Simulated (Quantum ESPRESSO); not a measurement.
## Barium (Im-3m): phonons by linear response

How does Barium (Im-3m) vibrate, and is this structure a minimum?

Calculated with Quantum ESPRESSO 7.5; DFT PBE, scalar-relativistic, plane waves, PseudoDojo norm-conserving pseudopotentials.

The database entry behind the starting cell differs from later determinations by our own check (0.1 to 0.3 % short, probably kX units), so it need not match the best structure at ambient conditions.

### Step 1. Starting point

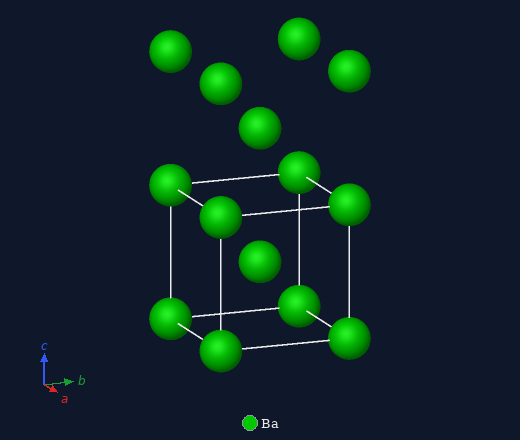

Start, viewed slightly off an axis; barium green. 1×1×2 cells are drawn. This picture shows the conventional cell, with its axes. Some periodic images of atoms are drawn too.

### Step 2. A probe with smearing

A cheap run with smearing and empty bands tells whether the crystal has a gap, which decides between fixed occupations and smearing later on.

Contents of probe.in:

```
&control
   calculation = 'scf'
   prefix = 'x'
   outdir = './tmp'
   pseudo_dir = './pseudo'
   tprnfor = .true.
   tstress = .true.
   verbosity = 'high'
/
&system
   ibrav = 0
   nat = 1
   ntyp = 1
   ecutwfc = 63.0
   occupations = 'smearing'
   smearing = 'gaussian'
   degauss = 0.01
/
&electrons
   conv_thr = 1.0d-07
   mixing_beta = 0.7
   electron_maxstep = 100
/
ATOMIC_SPECIES
 Ba    137.3270  Ba.upf
CELL_PARAMETERS angstrom
     2.506500000    2.506500000    2.506500000
    -2.506500000    2.506500000    2.506500000
    -2.506500000   -2.506500000    2.506500000
ATOMIC_POSITIONS crystal
 Ba     0.000000000   0.000000000   0.000000000
K_POINTS automatic
 6 6 6 0 0 0
```

On the command line:

```
> OMP_NUM_THREADS=1 mpirun -n 4 pw.x -nk 4 -in probe.in > probe.out
```

The log of the run:

```text
[banners, grids, parts of the stress and lines that vanish by symmetry left out]
Program PWSCF v.7.5
     Message from routine setup:
     using ibrav=0 with symmetry is DISCOURAGED, use correct ibrav instead
[...]
kinetic-energy cutoff     =      63.0000  Ry
     charge density cutoff     =     252.0000  Ry
     scf convergence threshold =      1.0E-07
[...]
Exchange-correlation= PBE
                           (   1   4   3   4   0   0   0)
[...]
48 Sym. Ops., with inversion, found
[...]
(     0          1          0      )
                  (     0          0          1      )
[...]
( -0.0000000  1.0000000 -0.0000000 )
                  ( -0.0000000 -0.0000000  1.0000000 )
[...]
(     1         -1          1      )
                  (     1          0          0      )
[...]
(  1.0000000  0.0000000 -0.0000000 )
                  ( -0.0000000 -1.0000000 -0.0000000 )
[...]
(     1          0          0      )
                  (     0          0         -1      )
[...]
( -1.0000000 -0.0000000 -0.0000000 )
                  (  0.0000000  1.0000000 -0.0000000 )
[...]
number of k points=    16  Gaussian smearing, width (Ry)=  0.0100
[...]
End of self-consistent calculation
[...]
the Fermi energy is     5.9087 ev
!    total energy              =     -56.18016410 Ry
[...]
convergence has been achieved in   4 iterations
[...]
atom    1 type  1   force =     0.00000000    0.00000000    0.00000000
[...]
Total force =     0.000000     Total SCF correction =     0.000000
[...]
total   stress  (Ry/bohr**3)                   (kbar)     P=        1.54
[...]
XML data file, charge density, pseudopotentials, collected wavefunctions

   JOB DONE.
```

It took 2.6 s on 4 MPI ranks of Arm Neoverse V1, shared host; 10 s of CPU time.

Numbers from this step:

| Item | Value |
| --- | --- |
| volume per atom | 62.99 Å³ |
| pressure | 0.154 GPa |
| gap on the k-mesh | 0 eV |

No gap opens on this mesh, so smearing is kept; the start stands at 0.15 GPa.

### Step 3. Relaxing the cell and atoms

The relaxation runs at a cutoff a fifth above that of the response, since stress converges more slowly with the basis than frequencies do. Forces and stress are brought to rest with tight thresholds.

Contents of relax.in:

```
&control
   calculation = 'vc-relax'
   prefix = 'x'
   outdir = './tmp'
   pseudo_dir = './pseudo'
   tprnfor = .true.
   tstress = .true.
   forc_conv_thr = 2.0d-05
   etot_conv_thr = 1.0d-07
   nstep = 40
/
&system
   ibrav = 0
   nat = 1
   ntyp = 1
   ecutwfc = 76
   occupations = 'smearing'
   smearing = 'mv'
   degauss = 0.02
/
&electrons
   conv_thr = 1.0d-11
   mixing_beta = 0.7
   electron_maxstep = 100
/
&ions
/
&cell
   press_conv_thr = 0.2
/
ATOMIC_SPECIES
 Ba    137.3270  Ba.upf
CELL_PARAMETERS angstrom
     2.506500000    2.506500000    2.506500000
    -2.506500000    2.506500000    2.506500000
    -2.506500000   -2.506500000    2.506500000
ATOMIC_POSITIONS crystal
 Ba     0.000000000   0.000000000   0.000000000
K_POINTS automatic
 10 10 10 0 0 0
```

On the command line:

```
> OMP_NUM_THREADS=1 mpirun -n 4 pw.x -nk 4 -in relax.in > relax.out
```

The log of the run:

```text
[banners, grids, parts of the stress and lines that vanish by symmetry left out]
[banner, memory and clock lines left out]
Program PWSCF v.7.5

[...]
kinetic-energy cutoff     =      76.0000  Ry
     charge density cutoff     =     304.0000  Ry
     scf convergence threshold =      1.0E-11
[...]
energy convergence thresh.=      1.0E-07
     force convergence thresh. =      2.0E-05
     press convergence thresh. =      2.0E-01
     Exchange-correlation= PBE
                           (   1   4   3   4   0   0   0)
[...]
48 Sym. Ops., with inversion, found
[...]
number of k points=    47  Marzari-Vanderbilt smearing, width (Ry)=  0.0200
[...]
End of self-consistent calculation
[...]
the Fermi energy is     5.8814 ev
!    total energy              =     -56.17983468 Ry
[...]
convergence has been achieved in   7 iterations
[...]
atom    1 type  1   force =     0.00000000    0.00000000    0.00000000
     Total force =     0.000000     Total SCF correction =     0.000000
[...]
total   stress  (Ry/bohr**3)                   (kbar)     P=        0.84
[...]
number of bfgs steps    =   0
[...]
CELL_PARAMETERS (angstrom)
[...]
ATOMIC_POSITIONS (crystal)
Ba               0.0000000000        0.0000000000        0.0000000000
[...]
New effective cutoffs (rho, wfc):  303.45   75.97
[...]
End of self-consistent calculation
[...]
the Fermi energy is     5.8782 ev
!    total energy              =     -56.17983570 Ry
[...]
convergence has been achieved in   3 iterations
[...]
atom    1 type  1   force =     0.00000000    0.00000000    0.00000000
     Total force =     0.000000     Total SCF correction =     0.000000
[...]
total   stress  (Ry/bohr**3)                   (kbar)     P=        0.80
[...]
number of bfgs steps    =   1
[...]
WARNING: bfgs curvature condition failed, Theta= 0.839
[...]
CELL_PARAMETERS (angstrom)
[...]
ATOMIC_POSITIONS (crystal)
Ba               0.0000000000        0.0000000000        0.0000000000
[...]
New effective cutoffs (rho, wfc):  303.36   75.94
[...]
End of self-consistent calculation
[...]
the Fermi energy is     5.8747 ev
!    total energy              =     -56.17983678 Ry
[...]
convergence has been achieved in   4 iterations
[...]
atom    1 type  1   force =     0.00000000    0.00000000    0.00000000
     Total force =     0.000000     Total SCF correction =     0.000000
[...]
total   stress  (Ry/bohr**3)                   (kbar)     P=        0.76
[...]
number of bfgs steps    =   2
[...]
CELL_PARAMETERS (angstrom)
[...]
ATOMIC_POSITIONS (crystal)
Ba               0.0000000000        0.0000000000        0.0000000000
[...]
New effective cutoffs (rho, wfc):  303.21   75.91
[...]
End of self-consistent calculation
[...]
the Fermi energy is     5.8694 ev
!    total energy              =     -56.17983828 Ry
[...]
convergence has been achieved in   5 iterations
[...]
atom    1 type  1   force =     0.00000000    0.00000000    0.00000000
     Total force =     0.000000     Total SCF correction =     0.000000
[...]
number of bfgs steps    =   4
[...]
New effective cutoffs (rho, wfc):  302.68   75.77
[...]
the Fermi energy is     5.8497 ev
!    total energy              =     -56.17984274 Ry
[...]
convergence has been achieved in   5 iterations
[...]
atom    1 type  1   force =     0.00000000    0.00000000    0.00000000
     Total force =     0.000000     Total SCF correction =     0.000000
[...]
total   stress  (Ry/bohr**3)                   (kbar)     P=        0.46
[...]
number of bfgs steps    =   5
[...]
New effective cutoffs (rho, wfc):  302.19   75.65
[...]
the Fermi energy is     5.8320 ev
!    total energy              =     -56.17984521 Ry
[...]
convergence has been achieved in   6 iterations
[...]
atom    1 type  1   force =     0.00000000    0.00000000    0.00000000
     Total force =     0.000000     Total SCF correction =     0.000000
[...]
total   stress  (Ry/bohr**3)                   (kbar)     P=        0.25
[...]
number of bfgs steps    =   6
[...]
New effective cutoffs (rho, wfc):  301.63   75.51
[...]
the Fermi energy is     5.8112 ev
!    total energy              =     -56.17984623 Ry
[...]
convergence has been achieved in   6 iterations
[...]
atom    1 type  1   force =     0.00000000    0.00000000    0.00000000
     Total force =     0.000000     Total SCF correction =     0.000000
[...]
total   stress  (Ry/bohr**3)                   (kbar)     P=        0.00
[...]
number of bfgs steps    =   7
[...]
small trust_radius: resetting bfgs history
[...]
CELL_PARAMETERS (angstrom)
[...]
ATOMIC_POSITIONS (crystal)
Ba               0.0000000000        0.0000000000        0.0000000000
[...]
New effective cutoffs (rho, wfc):  301.63   75.51
[...]
End of self-consistent calculation
[...]
the Fermi energy is     5.8112 ev
!    total energy              =     -56.17984623 Ry
[...]
convergence has been achieved in   1 iterations
[...]
atom    1 type  1   force =     0.00000000    0.00000000    0.00000000
     Total force =     0.000000     Total SCF correction =     0.000000
[...]
total   stress  (Ry/bohr**3)                   (kbar)     P=        0.00
[...]
bfgs converged in   9 scf cycles and   8 bfgs steps
[...]
End of BFGS Geometry Optimization
     Final enthalpy           =     -56.1798462299 Ry
     File ./tmp/x.bfgs deleted, as requested
[...]
CELL_PARAMETERS (angstrom)
[...]
ATOMIC_POSITIONS (crystal)
Ba               0.0000000000        0.0000000000        0.0000000000
[...]
Final scf calculation at the relaxed structure.
[...]
kinetic-energy cutoff     =      76.0000  Ry
     charge density cutoff     =     304.0000  Ry
     scf convergence threshold =      1.0E-13
[...]
press convergence thresh. =      2.0E-01
     Exchange-correlation= PBE
                           (   1   4   3   4   0   0   0)
[...]
48 Sym. Ops., with inversion, found
[...]
number of k points=    47  Marzari-Vanderbilt smearing, width (Ry)=  0.0200
[...]
c_bands:  1 eigenvalues not converged
     c_bands:  2 eigenvalues not converged
     c_bands:  1 eigenvalues not converged
     c_bands:  1 eigenvalues not converged
[...]
c_bands:  1 eigenvalues not converged
     c_bands:  1 eigenvalues not converged
[...]
End of self-consistent calculation
[...]
the Fermi energy is     5.8112 ev
!    total energy              =     -56.17984641 Ry
[...]
convergence has been achieved in   8 iterations
[...]
atom    1 type  1   force =     0.00000000    0.00000000    0.00000000
     Total force =     0.000000     Total SCF correction =     0.000000
[...]
total   stress  (Ry/bohr**3)                   (kbar)     P=        0.00
[...]
XML data file, charge density, pseudopotentials, collected wavefunctions
```

The job ended after 55 s (4 MPI ranks).

Relaxation path:

```
step  energy less that of the first step (eV)  largest force (eV/Å)  pressure (GPa)  volume (Å³)
   1                                   0.0000                0.0000            0.08        62.99
   2                                   0.0000                0.0000            0.08        63.02
   3                                   0.0000                0.0000            0.08        63.05
   4                                   0.0000                0.0000            0.07        63.09
   5                                  -0.0001                0.0000            0.06        63.16
   6                                  -0.0001                0.0000            0.05        63.26
   7                                  -0.0001                0.0000            0.03        63.41
   8                                  -0.0002                0.0000            0.00        63.59
   9                                  -0.0002                0.0000            0.00        63.59
  10                                  -0.0002                0.0000            0.00        63.59
```

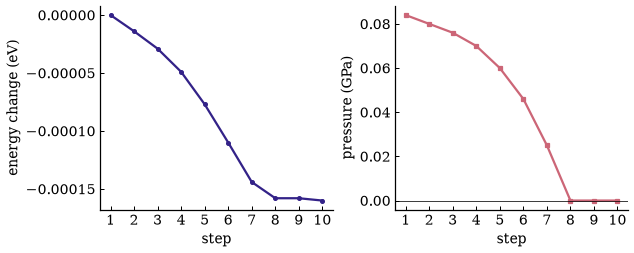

Energy and pressure along the relaxation.

```
conventional cell, symmetrised  before  after  change
                         a (Å)   5.013  5.029  +0.3 %
                         b (Å)   5.013  5.029  +0.3 %
                         c (Å)   5.013  5.029  +0.3 %
              volume (Å³/atom)   62.99  63.59  +1.0 %
```

Final coordinates:

```xyz
1
Lattice="2.5144 2.5144 2.5144 -2.5144 2.5144 2.5144 -2.5144 -2.5144 2.5144" Properties=species:S:1:pos:R:3 pbc="T T T"
Ba    0.0000    0.0000    0.0000
```

The last row of the table of steps is pw.x's closing run on a basis chosen anew for the final cell, so its energy can jump.

Read from the output:

| Item | Value |
| --- | --- |
| volume per atom | 63.59 Å³ |
| pressure | 0 GPa |

The volume changes by +1.0 % from the cell with which this run began.

### Step 4. Self-consistent run for the response

The response is built on this ground state, so it is converged far tighter than an energy would need. Smearing stays on, as the first look found no gap above 0.3 eV.

Contents of scf.in:

```
&control
   calculation = 'scf'
   prefix = 'x'
   outdir = './tmp'
   pseudo_dir = './pseudo'
   tprnfor = .true.
   tstress = .true.
/
&system
   ibrav = 0
   nat = 1
   ntyp = 1
   ecutwfc = 63.0
   occupations = 'smearing'
   smearing = 'mv'
   degauss = 0.02
/
&electrons
   conv_thr = 1.0d-12
   mixing_beta = 0.7
   electron_maxstep = 100
/
ATOMIC_SPECIES
 Ba    137.3270  Ba.upf
CELL_PARAMETERS angstrom
     2.514435677    2.514435677    2.514435677
    -2.514435677    2.514435677    2.514435677
    -2.514435677   -2.514435677    2.514435677
ATOMIC_POSITIONS crystal
 Ba     0.000000000   0.000000000   0.000000000
K_POINTS automatic
 12 12 12 0 0 0
```

On the command line:

```
> OMP_NUM_THREADS=1 mpirun -n 4 pw.x -nk 4 -in scf.in > scf.out
```

The log of the run:

```text
[banners, grids, parts of the stress and lines that vanish by symmetry left out]
[banner, memory and clock lines left out]
Program PWSCF v.7.5

[...]
kinetic-energy cutoff     =      63.0000  Ry
     charge density cutoff     =     252.0000  Ry
     scf convergence threshold =      1.0E-12
[...]
Exchange-correlation= PBE
                           (   1   4   3   4   0   0   0)
[...]
48 Sym. Ops., with inversion, found
[...]
number of k points=    72  Marzari-Vanderbilt smearing, width (Ry)=  0.0200
[...]
End of self-consistent calculation
[...]
the Fermi energy is     5.8091 ev
!    total energy              =     -56.17984281 Ry
[...]
convergence has been achieved in   8 iterations
[...]
atom    1 type  1   force =     0.00000000    0.00000000    0.00000000
     Total force =     0.000000     Total SCF correction =     0.000000
[...]
total   stress  (Ry/bohr**3)                   (kbar)     P=       -0.01
[...]
XML data file, charge density, pseudopotentials, collected wavefunctions
```

Wall time 12 s (4 MPI ranks).

Numbers from this step:

- pressure: -0.001 GPa

The cell stands at -0.001 GPa, close enough for phonons.

(Part 1 of 3 ends here.)

[Host names and launcher messages were left out of these logs when they were recorded.]

[Logs are printed without paths, hosts, clocks, repeated set-up lines and the standing remarks that a program may print on its own settings, such as how far it seeks lower states.]

[Hosts, paths, dates, database ids (printed as entryN), source tags and the programs' standing remarks are cut or masked in the printed files.]
